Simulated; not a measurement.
**One crystal, many levels of theory: GaS (P6_3/mmc)**

Aim: the gap of GaS (P6_3/mmc) at several levels of theory on one structure, with the time that each takes.

Calculated with an electronic-structure code; density functionals, hybrids and G0W0, plane waves, PAW.

**Experimental background.**

- Gap 3.05 eV: direct gap; 77 K; bulk crystal (earlier work) (quoted in “Vapor-liquid-solid growth of highly-mismatched semiconductor nanowires with high-fidelity van der Waals layer stacking”, 2022, arxiv:2211.03366).

- Gap 2.52 eV: optical gap from photocurrent edge; photoconductivity spectroscopy; bulk crystal (thick flake, 300-350 nm, on Au electrodes) (“Growth and Liquid-Phase Exfoliation of GaSe1−xSx Crystals”, 2022, pmc:9605154).

- Gap 2.58 eV: indirect gap from Tauc plot; optical absorption, Tauc plot; 300 K; bulk crystal (layered crystal grown by chemical vapour transport with I2) (“Photoelectric Properties of GaS1−xSex (0 ≤ x ≤ 1) Layered Crystals”, 2024, pmc:11054839).

Report form: the programs' logs are mostly left out.

In doubt: masses and optical values from hybrid runs of this build are listed as unsure (step 10), which bears on the screening that GW takes from such a start.

## Step 1: Set-up

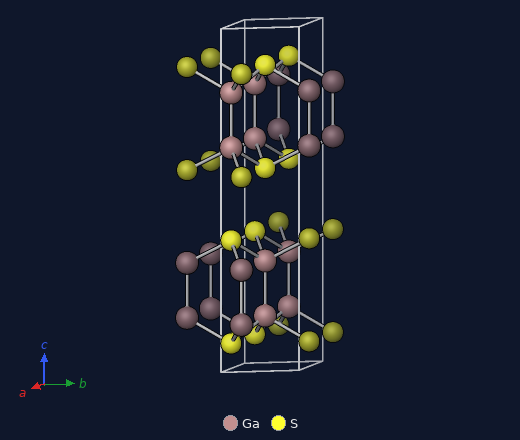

The starting structure, seen slightly off an axis (gallium pink, sulfur yellow). 2×1×1 cells are drawn. Some periodic images of atoms are drawn too.

The cell and positions come from the Crystallography Open Database and are kept as given unless a step says otherwise. The default PAW set here is soft_2. Its files were made with PBE.

## Step 2: LDA on the 12×12×2 mesh

This step: DFT, LDA, plane waves, PAW.

input.yaml

```yaml
crystal:
  lattice:
    - [3.585, 0.0, 0.0]
    - [-1.7925, 3.1047010726, 0.0]
    - [0.0, 0.0, 15.5]
  atoms:
    - { symbol: Ga, position: [0.3333333333, 0.6666666667, 0.17] }
    - { symbol: Ga, position: [0.6666666667, 0.3333333333, 0.67] }
    - { symbol: Ga, position: [0.3333333333, 0.6666666667, 0.33] }
    - { symbol: Ga, position: [0.6666666667, 0.3333333333, 0.83] }
    - { symbol: S, position: [0.3333333333, 0.6666666667, 0.6] }
    - { symbol: S, position: [0.6666666667, 0.3333333333, 0.1] }
    - { symbol: S, position: [0.3333333333, 0.6666666667, 0.9] }
    - { symbol: S, position: [0.6666666667, 0.3333333333, 0.4] }
kpoints:
  mp_grid: { grid: [12, 12, 2] }
  band_path:
    path:
      - [0.0, 0.0, 0.0]
      - [0.5, 0.0, 0.0]
      - [0.33333333, 0.33333333, 0.0]
      - [0.0, 0.0, 0.5]
      - [0.5, 0.0, 0.5]
      - [0.33333333, 0.33333333, 0.5]
    npoints: 1
hamiltonian:
  xc: lda
scf:
  occupations: { method: fixed }
  n_extra_bands: 6
output:
  eigenvalues: true
```

On the command line:

```bash
dft run input.yaml --threads 3 --pin off --max-ram 64512MiB --backend cuda --events-out ev --progress --plain --runs-dir out --devices 1 --max-vram 24GiB  # rebuilt from the run's record
```

The job ended after 10 s (1 × NVIDIA H100 80GB HBM3 (shared by 3 runs) with 3 threads of AMD EPYC 7R13 (Zen 3), shared host; peak memory 0.96 GiB).

Numbers from this step:

| Quantity | Value |
| --- | --- |
| gap | 1.401 eV |
| valence top at | Γ |
| conduction bottom at | Γ |
| least direct gap | 1.401 eV |

Over mesh and listed points the gap is 1.401 eV, direct, at k = Γ.

## Step 3: PBEsol on the 12×12×2 mesh

This step: DFT, PBEsol, plane waves, PAW.

input.yaml: that of step 2 with these lines changed.

```diff
@@ -26,3 +26,3 @@
 hamiltonian:
-  xc: lda
+  xc: pbesol
 scf:
```

Elapsed: 8.8 s, on 1 × NVIDIA H100 80GB HBM3 (shared by 3 runs) with 3 threads; peak memory 0.96 GiB.

Numbers from this step:

| Property | Result |
| --- | --- |
| gap | 1.463 eV |
| valence top at | Γ |
| conduction bottom at | M |
| least direct gap | 1.536 eV |

Over mesh and listed points the gap is 1.463 eV, from k = Γ to k = (0.500, 0.000, 0.000). The least direct gap found is 1.536 eV, at k = Γ. PBEsol against LDA: 1.463 − 1.401 = +0.062 eV. Mesh, set of files and cutoff are the same, but the conduction bottom lies at another k point, so this need not be the shift of one pair of states.

## Step 4: PBE on the 12×12×2 mesh

Levels along a band path and on the mesh show where this functional puts the band edges.

This step: DFT, PBE, plane waves, PAW.

input.yaml: that of step 3 with these lines changed.

```diff
@@ -18,13 +18,10 @@
     path:
-      - [0.0, 0.0, 0.0]
-      - [0.5, 0.0, 0.0]
-      - [0.33333333, 0.33333333, 0.0]
-      - [0.0, 0.0, 0.5]
-      - [0.5, 0.0, 0.5]
-      - [0.33333333, 0.33333333, 0.5]
-    npoints: 1
+      - [[0.0, 0.0, 0.0], [0.5, 0.0, 0.0], [0.33333333, 0.33333333, 0.0], [0.0, 0.0, 0.0], [0.0, 0.0, 0.5], [0.5, 0.0, 0.5], [0.33333333, 0.33333333, 0.5], [0.0, 0.0, 0.5]]
+      - [[0.5, 0.0, 0.5], [0.5, 0.0, 0.0]]
+      - [[0.33333333, 0.33333333, 0.5], [0.33333333, 0.33333333, 0.0]]
+    npoints: 10
 hamiltonian:
-  xc: pbesol
+  xc: pbe
 scf:
-  occupations: { method: fixed }
+  occupations: { method: fermi_dirac, width: 0.02 }
   n_extra_bands: 6
@@ -32 +29,5 @@
   eigenvalues: true
+  write_density: true
+  write_potential: true
+  elf: true
+  volumetric_format: npy
```

Run time: 7.8 s. Hardware: 1 × NVIDIA H100 80GB HBM3 (shared by 3 runs) with 3 threads; peak memory 1.1 GiB; 11 s of CPU time.

This step gave:

```yaml
gap: 1.577 eV
valence_top_at: Γ
conduction_bottom_at: M
least_direct_gap: 1.644 eV
```

Over mesh and path the gap is 1.577 eV, from k = Γ to k = (0.500, 0.000, 0.000). The least direct gap found is 1.644 eV, at k = Γ. PBE against PBEsol: 1.577 − 1.463 = +0.114 eV, with the same mesh, files and cutoff, and both edges at the same k points.

## Step 5: PBE+SOC on the 12×12×2 mesh

This run has two-component orbitals with spin-orbit coupling.

This step: DFT, PBE with spin-orbit coupling, plane waves, PAW.

input.yaml, the sections that differ from step 4:

```yaml
kpoints:
  mp_grid: { grid: [12, 12, 2] }
  band_path:
    path:
      - [0.0, 0.0, 0.0]
      - [0.5, 0.0, 0.0]
      - [0.33333333, 0.33333333, 0.0]
      - [0.0, 0.0, 0.5]
      - [0.5, 0.0, 0.5]
      - [0.33333333, 0.33333333, 0.5]
    npoints: 1
scf:
  occupations: { method: fixed }
  n_extra_bands: 12
magnetization:
  noncollinear: true
  spin_orbit: true
output:
  eigenvalues: true
# crystal, hamiltonian: as in step 4
```

Elapsed: 8.9 s, on 1 × NVIDIA H100 80GB HBM3 (shared by 3 runs) with 3 threads; peak memory 1.1 GiB; 19 s of CPU time.

This step gave:

```yaml
gap: 1.575 eV
valence_top_at: Γ
conduction_bottom_at: M
least_direct_gap: 1.643 eV
```

Over mesh and listed points the gap is 1.575 eV, from k = Γ to k = (0.500, 0.000, 0.000). The least direct gap found is 1.643 eV, at k = Γ. PBE+SOC against PBE: 1.575 − 1.577 = −0.002 eV, with the same mesh, set of files (read in its fully relativistic form for the spin-orbit run) and cutoff, and both edges at the same k points. The spin-orbit run sees mesh and listed points alone, so its gap is an upper bound: the coupling can move an edge off these points, and the change over the zone, its sign included where it is small, is not known.

## Step 6: HSE06 on the 6×6×2 mesh

HSE06 mixes in a quarter of exact exchange at short range.

This step: DFT, HSE06, plane waves, PAW.

input.yaml: that of step 5 with these lines changed.

```diff
@@ -15,3 +15,3 @@
 kpoints:
-  mp_grid: { grid: [12, 12, 2] }
+  mp_grid: { grid: [6, 6, 2] }
   band_path:
@@ -26,9 +26,6 @@
 hamiltonian:
-  xc: pbe
+  xc: hse06
 scf:
   occupations: { method: fixed }
-  n_extra_bands: 12
-magnetization:
-  noncollinear: true
-  spin_orbit: true
+  n_extra_bands: 6
 output:
```

Wall time 30 s (1 × NVIDIA H100 80GB HBM3 (shared by 3 runs) with 3 threads); peak memory 1.7 GiB; 60 s of CPU time.

This step gave:

```yaml
gap: 2.275 eV
valence_top_at: Γ
conduction_bottom_at: M
least_direct_gap: 2.634 eV
exact_exchange_fraction: 0.25
```

Over mesh and listed points the gap is 2.275 eV, from k = Γ to k = (0.500, 0.000, 0.000). The least direct gap found is 2.634 eV, at k = Γ. HSE06 against PBE: 2.275 − 1.577 = +0.698 eV. The runs also differ in mesh (12×12×2 and 6×6×2), so how much of this comes from the functional alone is not known.

## Step 7: PBE0 on the 6×6×2 mesh

PBE0 mixes in a quarter of exact exchange at all distances.

This step: DFT, PBE0, plane waves, PAW.

input.yaml: that of step 6 with these lines changed.

```diff
@@ -26,3 +26,3 @@
 hamiltonian:
-  xc: hse06
+  xc: pbe0
 scf:
@@ -32 +32,5 @@
   eigenvalues: true
+  write_density: true
+  write_potential: true
+  elf: true
+  volumetric_format: npy
```

Run time: 26 s. Hardware: 1 × NVIDIA H100 80GB HBM3 (shared by 3 runs) with 3 threads; peak memory 1.7 GiB; 57 s of CPU time.

Numbers from this step:

```yaml
gap: 2.962 eV
valence_top_at: Γ
conduction_bottom_at: M
least_direct_gap: 3.299 eV
exact_exchange_fraction: 0.25
```

Over mesh and listed points the gap is 2.962 eV, from k = Γ to k = (0.500, 0.000, 0.000). The least direct gap found is 3.299 eV, at k = Γ. PBE0 against HSE06: 2.962 − 2.275 = +0.687 eV, with the same mesh, files and cutoff, and both edges at the same k points.

## Step 8: DDH-PBE0 on the 6×6×2 mesh

The input asks for a share of exact exchange of one over the crystal's ε∞, which the program works out first.

This step: DFT, dielectric-dependent PBE0 (fraction 1/eps_inf of PBE), plane waves, PAW.

input.yaml: that of step 7 with these lines changed.

```diff
@@ -14,2 +14,3 @@
     - { symbol: S, position: [0.6666666667, 0.3333333333, 0.4] }
+  host: atoms
 kpoints:
@@ -26,3 +27,6 @@
 hamiltonian:
-  xc: pbe0
+  xc:
+    exchange: pbe
+    correlation: pbe
+    exx: { coeff: inverse_dielectric }
 scf:
```

Run time: 66 s. Hardware: 1 × NVIDIA H100 80GB HBM3 (shared by 3 runs) with 3 threads; peak memory 2.6 GiB.

This step gave:

| Quantity | Value |
| --- | --- |
| gap | 2.418 eV |
| valence top at | Γ |
| conduction bottom at | M |
| least direct gap | 2.643 eV |
| exact-exchange fraction | 0.1540 |

Over mesh and listed points the gap is 2.418 eV, from k = Γ to k = (0.500, 0.000, 0.000). The least direct gap found is 2.643 eV, at k = Γ. DDH-PBE0 against PBE0: 2.418 − 2.962 = −0.544 eV, with the same mesh, files and cutoff, and both edges at the same k points.

## Step 9: G0W0@PBE, 6×6×2 mesh, 1278 empty bands, screening to 220 eV

G0W0 replaces the xc potential by a self-energy built once from the orbitals of the start. Levels are corrected in the window of bands that the input names, at points of the mesh.

This step: G0W0 on PBE, plane waves, PAW.

input.yaml

```yaml
crystal:
  lattice:
    - [3.585, 0.0, 0.0]
    - [-1.7925, 3.1047010726, 0.0]
    - [0.0, 0.0, 15.5]
  atoms:
    - { symbol: Ga, position: [0.3333333333, 0.6666666667, 0.17] }
    - { symbol: Ga, position: [0.6666666667, 0.3333333333, 0.67] }
    - { symbol: Ga, position: [0.3333333333, 0.6666666667, 0.33] }
    - { symbol: Ga, position: [0.6666666667, 0.3333333333, 0.83] }
    - { symbol: S, position: [0.3333333333, 0.6666666667, 0.6] }
    - { symbol: S, position: [0.6666666667, 0.3333333333, 0.1] }
    - { symbol: S, position: [0.3333333333, 0.6666666667, 0.9] }
    - { symbol: S, position: [0.6666666667, 0.3333333333, 0.4] }
kpoints:
  mp_grid: { grid: [6, 6, 2] }
hamiltonian:
  xc: pbe
scf:
  occupations: { method: fixed }
gw:
  n_empty_bands: 1278
  ecut_chi: 220.0
  qp_bands: [v2, c2]
  qp_kpoints: band_edges
  screening: { model: contour_deformation }
```

Elapsed: 85 s, on 1 × NVIDIA H100 80GB HBM3 (shared by 3 runs) with 3 threads; peak memory 5.7 GiB; 2.8 min of CPU time.

This step gave:

| Quantity | Value |
| --- | --- |
| bands summed | 1316 |
| RPA ε∞ on this mesh (eigenvalues) | 5.329, 6.815, 6.815 |
| plane waves in the screening matrix | 1327 |
| G0W0 gap over the corrected points | 2.458 eV |
| k of the valence top | 0, 0, 0 |
| k of the conduction bottom | 0, -0.5, 0 |
| starting gap on the mesh | 1.576 eV |
| Z at the valence top | 0.7639 |
| Z at the conduction bottom | 0.7940 |
| least direct G0W0 gap over the corrected points | 2.663 eV |

Over 11 of 14 irreducible mesh points the G0W0 gap is 2.458 eV, from k = Γ to k = (0.000, -0.500, 0.000). The PBE gap of this run on the mesh is 1.576 eV. The two states that bound the G0W0 gap lie that far apart at the start, so the correction of the gap is 2.458 − 1.576 = +0.882 eV.

## Step 10: G0W0@HSE06, 6×6×2 mesh, 1278 empty bands, screening to 220 eV

This step: G0W0 on HSE06, plane waves, PAW.

input.yaml: that of step 9 with these lines changed.

```diff
@@ -17,3 +17,3 @@
 hamiltonian:
-  xc: pbe
+  xc: hse06
 scf:
```

Wall time 6.4 min (1 × NVIDIA H100 80GB HBM3 (shared by 3 runs) with 3 threads); peak memory 6.3 GiB.

Numbers from this step:

* bands summed: 1316
* RPA ε∞ on this mesh (eigenvalues): 4.344, 5.443, 5.443
* plane waves in the screening matrix: 1327
* G0W0 gap over the corrected points: 2.802 eV
* k of the valence top: 0, 0, 0
* k of the conduction bottom: 0, -0.5, 0
* starting gap on the mesh: 2.275 eV
* Z at the valence top: 0.7926
* Z at the conduction bottom: 0.8182
* least direct G0W0 gap over the corrected points: 3.140 eV

Over 11 of 14 irreducible mesh points the G0W0 gap is 2.802 eV, from k = Γ to k = (0.000, -0.500, 0.000). The HSE06 gap of this run on the mesh is 2.275 eV. The two states that bound the G0W0 gap lie that far apart at the start, so the correction of the gap is 2.802 − 2.275 = +0.527 eV. G0W0@HSE06 against G0W0@PBE with 1316 bands: 2.802 − 2.458 = +0.344 eV, with the same mesh, files and cutoffs, and both edges at the same k points.

## Step 11: G0W0@PBEsol, 6×6×2 mesh, 1278 empty bands, screening to 220 eV

This step: G0W0 on PBEsol, plane waves, PAW.

input.yaml: that of step 10 with these lines changed.

```diff
@@ -17,3 +17,3 @@
 hamiltonian:
-  xc: hse06
+  xc: pbesol
 scf:
```

The job ended after 2.1 min (1 × NVIDIA H100 80GB HBM3 (shared by 3 runs) with 3 threads; peak memory 5.7 GiB).

This step gave:

```
bands summed                                    : 1316
RPA ε∞ on this mesh (eigenvalues)               : 5.577, 7.091, 7.091
plane waves in the screening matrix             : 1327
G0W0 gap over the corrected points              : 2.440 eV
k of the valence top                            : 0, 0, 0
k of the conduction bottom                      : 0, -0.5, 0
starting gap on the mesh                        : 1.461 eV
Z at the valence top                            : 0.7626
Z at the conduction bottom                      : 0.7925
least direct G0W0 gap over the corrected points : 2.612 eV
```

Over 11 of 14 irreducible mesh points the G0W0 gap is 2.440 eV, from k = Γ to k = (0.000, -0.500, 0.000). The PBEsol gap of this run on the mesh is 1.461 eV. The two states that bound the G0W0 gap lie that far apart at the start, so the correction of the gap is 2.440 − 1.461 = +0.979 eV. G0W0@PBEsol against G0W0@HSE06 with 1316 bands: 2.440 − 2.802 = −0.362 eV, with the same mesh, files and cutoffs, and both edges at the same k points.

(Part 1 of 2 ends here.)

[Paths, hosts, dates, memory and timing lines, banners, echoed tables and standing remarks are left out of the program output.]

[Logs are printed without paths, hosts, clocks, repeated set-up lines and the standing remarks that a program may print on its own settings, such as how far it seeks lower states.]

[Runs of the session that timed out or met a known fault of the program may be left out.]

[Cells called generated may have been cut or substituted from an entry of the Crystallography Open Database or the Materials Project.]

[Hosts, paths, dates, database ids (printed as entryN), source tags and the programs' standing remarks are cut or masked in the printed files.]

[Where an RPA ε∞ is given, it is that of the G0W0 mesh and is not shown converged in it. Names of k-points follow the symmetry that the program found, which can be lower than the space group named. Band edges on a path are those of the sampled points; other points can move an edge, and change direct to indirect where valleys lie close.]

[Hybrid gaps are those of their k-mesh and are not shown converged in it.]
